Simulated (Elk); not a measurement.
# RbCl: what the settings do to the optical spectrum

Settings are changed, step by step, from a base run on RbCl. The cell comes from an older database entry, whose edges can differ from later determinations, mostly by under a per cent.

Calculated with Elk 11.2.3 (patched build); DFT, PBE, all-electron APW+lo, Dirac cores, scalar-relativistic bands, independent-particle optical response without local fields.

The database entry behind the starting cell differs from later determinations by our own check (about 0.5 % short), so it need not match the best structure at ambient conditions.

## 1. Set-up

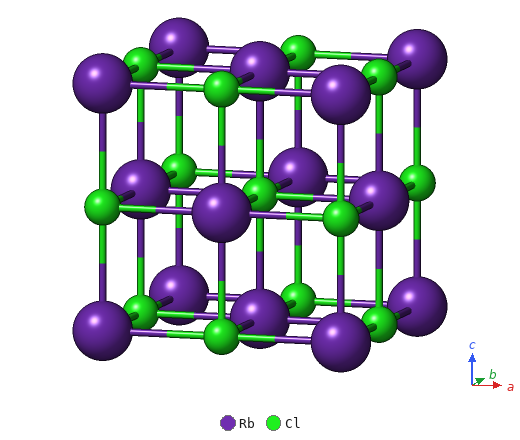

The starting structure, seen slightly off an axis (rubidium purple, chlorine green). This picture shows the conventional cell, with its axes. Some periodic images of atoms are drawn too.

Coordinates:

```cif
data_structure
_symmetry_space_group_name_H-M 'Fm-3m'
_symmetry_Int_Tables_number 225
_cell_length_a 6.5480
_cell_length_b 6.5480
_cell_length_c 6.5480
_cell_angle_alpha 90.000
_cell_angle_beta 90.000
_cell_angle_gamma 90.000
_cell_volume 280.75
loop_
_atom_site_label
_atom_site_type_symbol
_atom_site_symmetry_multiplicity
_atom_site_Wyckoff_symbol
_atom_site_fract_x
_atom_site_fract_y
_atom_site_fract_z
_atom_site_occupancy
Rb1 Rb 4 a 0.00000 0.00000 0.00000 1
Cl1 Cl 4 b 0.50000 0.00000 0.00000 1
```

## 2. Ground state

First the ground state: is it a metal or has it a gap?

This step: DFT, PBE, all-electron APW+lo, Dirac cores, scalar-relativistic bands, ground state (Elk 11.2.3 (patched build)).

elk.in reads:

```
tasks
  0
  120

xctype
  20

nempty
  14

lorbcnd
  .true.

rgkmax
  7.0

swidth
  0.0018375

maxscl
  100

epsengy
  1e-05

sppath
  './'

avec
  0.000000000000 6.186963332025 6.186963332025
  6.186963332025 0.000000000000 6.186963332025
  6.186963332025 6.186963332025 0.000000000000

atoms
  2
  'Rb.in'
  1
  0.000000000000 0.000000000000 0.000000000000   0.000 0.000 0.000
  'Cl.in'
  1
  0.500000000000 0.500000000000 0.500000000000   0.000 0.000 0.000

ngridk
  9 9 9
```

Run with:

```sh
OMP_NUM_THREADS=4 elk
```

Numbers of over 12 decimals in the logs are rounded to 6 here.

The program printed:

```text
┌─────────────────────────┐
│ Elk code version 11.2.3 │
└─────────────────────────┘

All units are atomic (Hartree, Bohr, etc.)

┌─────────────────────────────────────────────────┐
│ Ground-state run starting from atomic densities │
└─────────────────────────────────────────────────┘

Lattice vectors :
   0.000000000       6.186963332       6.186963332
   6.186963332       0.000000000       6.186963332
   6.186963332       6.186963332       0.000000000

Reciprocal lattice vectors :
 -0.5077761876      0.5077761876      0.5077761876
[...]
Charges :
 core                        :    38.00000000
 valence                     :    16.00000000
 interstitial                :    2.913257675
 muffin-tins (core leakage)
  species : 1 (Rb)
   atom 1                    :    35.40963788     (  0.9276546071E-04)
  species : 2 (Cl)
   atom 1                    :    15.67710445     (  0.1514742991E-04)
 total in muffin-tins        :    51.08674233
 total calculated charge     :    53.99990882
 total charge                :    54.00000000
 error                       :   0.9117923078E-04

┌──────────────────────────────┐
│ Self-consistent loop stopped │
└──────────────────────────────┘

Wrote STATE.OUT
[key lines of the parts left out:]
total energy                :     -3443.1230800369
```

Run time: 9.5 s. Hardware: 4 threads of Arm Neoverse V1, shared host; peak memory 0.06 GiB.

Read-outs, printed or worked out from the files:

```
total energy           : -3443 Ha
Fermi energy           : 0.4535 eV
DOS at the Fermi level : 2.00e-9 states/eV/cell
gap on the k-mesh      : 5.074 eV
direct gap on the mesh : 5.074 eV
```

There is a gap, 5.07 eV on this mesh (points off the mesh can give less), so no carriers' term is needed.

## 3. Independent particles

With the density converged, the vertical transitions are summed over the zone.

This step: DFT, PBE, all-electron APW+lo, Dirac cores, scalar-relativistic bands, independent-particle optical response without local fields (Elk 11.2.3 (patched build)).

elk.in: that of step 2 with these lines changed.

```diff
@@ -1,4 +1,6 @@
 tasks
-  0
-  120
+  121
+
+optcomp
+  1 1
 
@@ -17,9 +19,7 @@
 swidth
-  0.0018375
+  0.0055124
 
-maxscl
-  100
-
-epsengy
-  1e-05
+wplot
+  400 100 0
+  0.0 0.80849
```

Run with:

```sh
OMP_NUM_THREADS=4 elk
```

The program printed:

```text
┌─────────────────────────────────┐
│ Elk code version 11.2.3 started │
└─────────────────────────────────┘

Info(readinput): the functional depends on the density's gradient
 muffin-tin radial points multiplied by    2.00000
 (not where nrmtscf is given)

┌────────────────────┐
│ Current task : 121 │
└────────────────────┘

Info(dielectric):
 dielectric tensor written to EPSILON_ij.OUT
 optical conductivity written to SIGMA_ij.OUT
 for components
  i = 1, j = 1

┌──────────────────┐
│ Elk code stopped │
└──────────────────┘
```

It took 1.1 s on 4 threads; peak memory 0.03 GiB.

This step gave:

| Property | Result |
| --- | --- |
| electronic dielectric constant ε∞, mean over x, y and z (by symmetry where fewer were run) | 2.502 |
| main peak of Im epsilon, first axis | 10.00 eV |

The Im ε, E ∥ x has structure finer than the step of the table below, so its rows give means over 1 eV, whole bins alone (the curve runs from 0 to 21.9 eV). Peaks (eV: height): 7.9: 3.10, 10.0: 3.59, 15.5: 2.88, 17.9: 2.41, 20.3: 1.47.

Values under the direct gap are tails of Lorentzian lines. The Im ε, E ∥ x by photon energy; means over each step:

| photon energy (eV) | Im ε, E ∥ x |
| --- | --- |
| 1 | 0.00502 |
| 2 | 0.0111 |
| 3 | 0.0204 |
| 4 | 0.0400 |
| 5 | 0.206 |
| 6 | 0.717 |
| 7 | 1.81 |
| 8 | 2.58 |
| 9 | 1.47 |
| 10 | 3.04 |
| 11 | 2.26 |
| 12 | 0.887 |
| 13 | 0.874 |
| 14 | 0.943 |
| 15 | 1.70 |
| 16 | 2.13 |
| 17 | 1.36 |
| 18 | 2.09 |
| 19 | 1.25 |
| 20 | 1.23 |
| 21 | 0.701 |

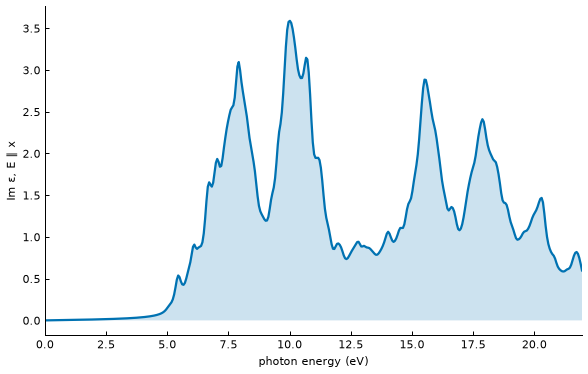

Im ε, E ∥ x, plotted against photon energy.

## 4. RPA with local fields

The induced potential is part of this response.

This step: DFT, PBE, all-electron APW+lo, Dirac cores, scalar-relativistic bands, RPA, optical limit (Elk 11.2.3 (patched build)).

elk.in: that of step 3 with these lines changed.

```diff
@@ -1,3 +1,9 @@
 tasks
-  121
+  320
+
+fxctype
+  1
+
+gmaxrf
+  2.2
```

Run with:

```sh
OMP_NUM_THREADS=4 elk
```

The program printed:

```text
┌─────────────────────────────────┐
│ Elk code version 11.2.3 started │
└─────────────────────────────────┘

Info(readinput): the functional depends on the density's gradient
 muffin-tin radial points multiplied by    2.00000
 (not where nrmtscf is given)

┌────────────────────┐
│ Current task : 320 │
└────────────────────┘

Info(tddftlr):
 Dielectric tensor written to EPSILON_TDDFT_ij.OUT
 Inverse written to EPSINV_TDDFT_ij.OUT
 Macroscopic part written to EPSM_TDDFT_ij.OUT
 for components
  i = 1, j = 1

 Faraday angle parameters Δδ and Δβ written to FARADAY.OUT
 MOKE Kerr angle written to KERR_TDDFT.OUT
 Magnetic linear dichroism (MLD) spectrum written to MLD.OUT

 Note that the q-vector is zero and therefore the head of the
 tensor is a 3 × 3 matrix and the wings are 3 × ngrf matrices

┌──────────────────┐
│ Elk code stopped │
└──────────────────┘
```

The job ended after 2.7 min (4 threads; peak memory 0.05 GiB).

Numbers from this step:

```
electronic dielectric constant ε∞, mean over x, y and z (by symmetry where fewer were run) : 2.152
main peak of Im epsilon, first axis                                                        : 10.84 eV
```

The runs together. The Im ε by photon energy; read off at these points:

| photon energy (eV) | base run | RPA with local fields |
| --- | --- | --- |
| 0.0 | 0 | - |
| 1.0 | 0.00498 | 0.00363 |
| 2.0 | 0.0110 | 0.00806 |
| 3.0 | 0.0201 | 0.0148 |
| 4.0 | 0.0384 | 0.0287 |
| 5.0 | 0.150 | 0.124 |
| 6.0 | 0.797 | 0.656 |
| 7.0 | 1.90 | 1.28 |
| 8.0 | 2.93 | 2.20 |
| 9.0 | 1.20 | 0.807 |
| 10.0 | 3.59 | 1.92 |
| 10.8 | 2.87 | 2.46 |
| 11.0 | 1.99 | 2.04 |
| 12.0 | 0.919 | 1.01 |
| 13.0 | 0.889 | 0.741 |
| 14.0 | 1.05 | 0.690 |
| 15.0 | 1.53 | 0.554 |
| 15.5 | 2.87 | 0.778 |
| 16.0 | 2.19 | 0.990 |
| 17.0 | 1.10 | 1.20 |
| 17.9 | 2.40 | 1.09 |
| 18.0 | 2.26 | 1.13 |
| 19.0 | 1.21 | 1.02 |
| 20.0 | 1.28 | 0.676 |
| 20.3 | 1.46 | 0.777 |
| 21.0 | 0.623 | 0.946 |

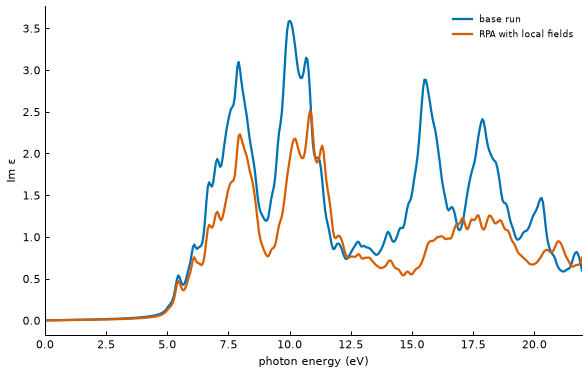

Im ε against photon energy.

ε∞ goes from 2.50 to 2.15 and the main peak, at 10.0 eV before, now lies at 10.8 eV (another peak of like height takes the lead), at 16 times the base run's time with the bands' step included (this step alone took 2.7 min, against 1.1 s).

## 5. ALDA kernel

ALDA on top of RPA lets exchange and correlation respond too.

This step: DFT, PBE, all-electron APW+lo, Dirac cores, scalar-relativistic bands, linear-response TDDFT with the ALDA kernel, optical limit (Elk 11.2.3 (patched build)).

elk.in: that of step 4 with these lines changed.

```diff
@@ -4,3 +4,3 @@
 fxctype
-  1
+  3
```

Run with:

```sh
OMP_NUM_THREADS=4 elk
```

The program printed:

```text
┌─────────────────────────────────┐
│ Elk code version 11.2.3 started │
└─────────────────────────────────┘

Info(readinput): the functional depends on the density's gradient
 muffin-tin radial points multiplied by    2.00000
 (not where nrmtscf is given)

┌────────────────────┐
│ Current task : 320 │
└────────────────────┘

Info(tddftlr):
 Dielectric tensor written to EPSILON_TDDFT_ij.OUT
 Inverse written to EPSINV_TDDFT_ij.OUT
 Macroscopic part written to EPSM_TDDFT_ij.OUT
 for components
  i = 1, j = 1

 Faraday angle parameters Δδ and Δβ written to FARADAY.OUT
 MOKE Kerr angle written to KERR_TDDFT.OUT
 Magnetic linear dichroism (MLD) spectrum written to MLD.OUT

 Note that the q-vector is zero and therefore the head of the
 tensor is a 3 × 3 matrix and the wings are 3 × ngrf matrices

┌──────────────────┐
│ Elk code stopped │
└──────────────────┘
```

Elapsed: 2.8 min, on 4 threads; peak memory 0.15 GiB.

Numbers from this step:

* electronic dielectric constant ε∞, mean over x, y and z (by symmetry where fewer were run): 2.272
* main peak of Im epsilon, first axis: 10.78 eV

The Im ε has structure finer than the step of the table below, so its rows give means over 1 eV, whole bins alone (the curve runs from 0.0550 to 21.9 eV). Peaks (eV: height): RPA with local fields 8.0: 2.23, 10.8: 2.52, 17.7: 1.26; ALDA kernel 7.9: 2.48, 10.1: 2.51, 10.8: 2.56, 16.7: 1.47, 20.9: 1.06.

The runs together. Table of Im ε by photon energy; means over each step:

| photon energy (eV) | RPA with local fields | ALDA kernel |
| --- | --- | --- |
| 1 | 0.00366 | 0.00441 |
| 2 | 0.00815 | 0.00988 |
| 3 | 0.0150 | 0.0185 |
| 4 | 0.0301 | 0.0383 |
| 5 | 0.174 | 0.240 |
| 6 | 0.576 | 0.825 |
| 7 | 1.20 | 1.68 |
| 8 | 1.89 | 1.99 |
| 9 | 0.992 | 0.990 |
| 10 | 1.75 | 2.09 |
| 11 | 2.08 | 2.04 |
| 12 | 1.04 | 0.869 |
| 13 | 0.749 | 0.682 |
| 14 | 0.653 | 0.680 |
| 15 | 0.603 | 0.736 |
| 16 | 0.958 | 1.25 |
| 17 | 1.13 | 1.35 |
| 18 | 1.19 | 1.20 |
| 19 | 1.000 | 1.00 |
| 20 | 0.730 | 0.817 |
| 21 | 0.834 | 0.913 |

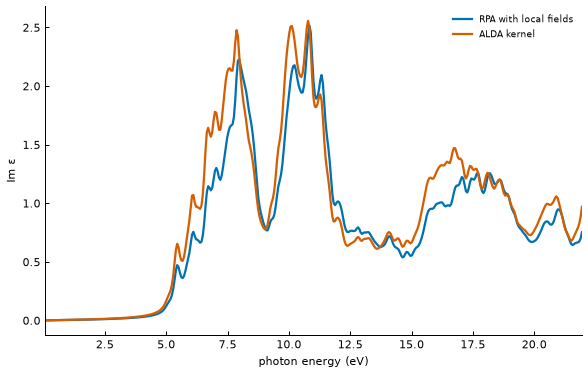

Im ε against photon energy.

Against “RPA with local fields”: ε∞ goes from 2.15 to 2.27 and the main peak stays at 10.8 eV, at about the same cost with the bands' step included (this step alone took 2.8 min, against 2.7 min).

## 6. Runs side by side

Times include the step that made the bands; memory is that of the last step alone.

Times are for 4 threads of Arm Neoverse V1, shared host. The runs compared:

| no. | run | electronic dielectric constant ε∞, mean over x, y and z (by symmetry where fewer were run) | main peak of Im epsilon, first axis (eV) | time | memory (GiB) |
| --- | --- | --- | --- | --- | --- |
| 1 | independent particles | 2.502 | 10.00 | 11 s | 0.03 |
| 2 | RPA with local fields | 2.152 | 10.84 | 2.9 min | 0.05 |
| 3 | ALDA kernel | 2.272 | 10.78 | 2.9 min | 0.15 |

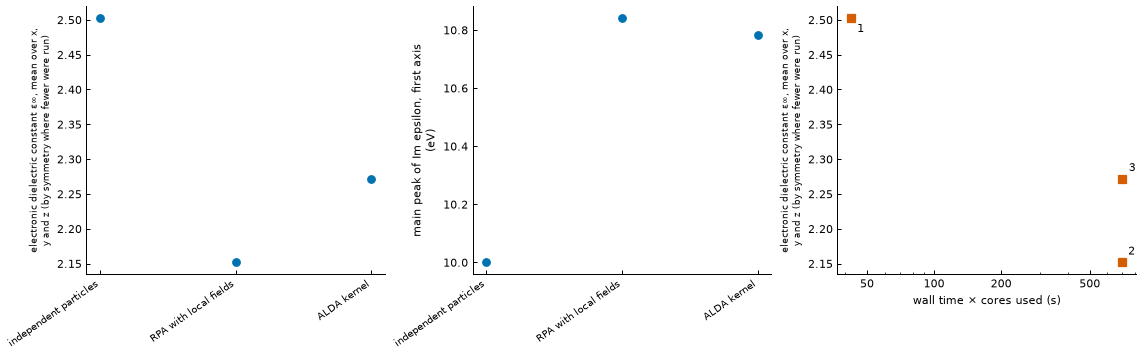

The series as plots; the last panel sets the first result against cost, with the runs numbered as in the table.

## 7. Outcome

```
electronic dielectric constant ε∞, mean over x, y and z (by symmetry where fewer were run) (independent particles) : 2.50
main peak of Im epsilon, first axis                                                                                : 10.0 eV
```

In words: ε∞ moves most in “RPA with local fields” (-14 %) and “ALDA kernel, local fields included” (-9 %). On the mesh the gap is 5.07 eV and the least direct gap 5.07 eV. Across the runs of step 6 the electronic dielectric constant ε∞, mean over x, y and z (by symmetry where fewer were run) runs from 2.15 (RPA with local fields) to 2.50 (independent particles), while the wall time spans a factor of 17. In the base spectrum excitons and phonon-assisted transitions are missing, and so are local fields; PBE gaps are as a rule too small, which pulls the onset down and ε∞ up. The sum runs over mesh points, so small or evenly spaced maxima can still be ripples of the mesh.

[Machine, clock and banner lines and Python warnings are left out of the logs.]

[Logs are printed without paths, hosts, clocks, repeated set-up lines and the standing remarks that a program may print on its own settings, such as how far it seeks lower states.]

[Hosts, paths, dates, database ids (printed as entryN), source tags and the programs' standing remarks are cut or masked in the printed files.]
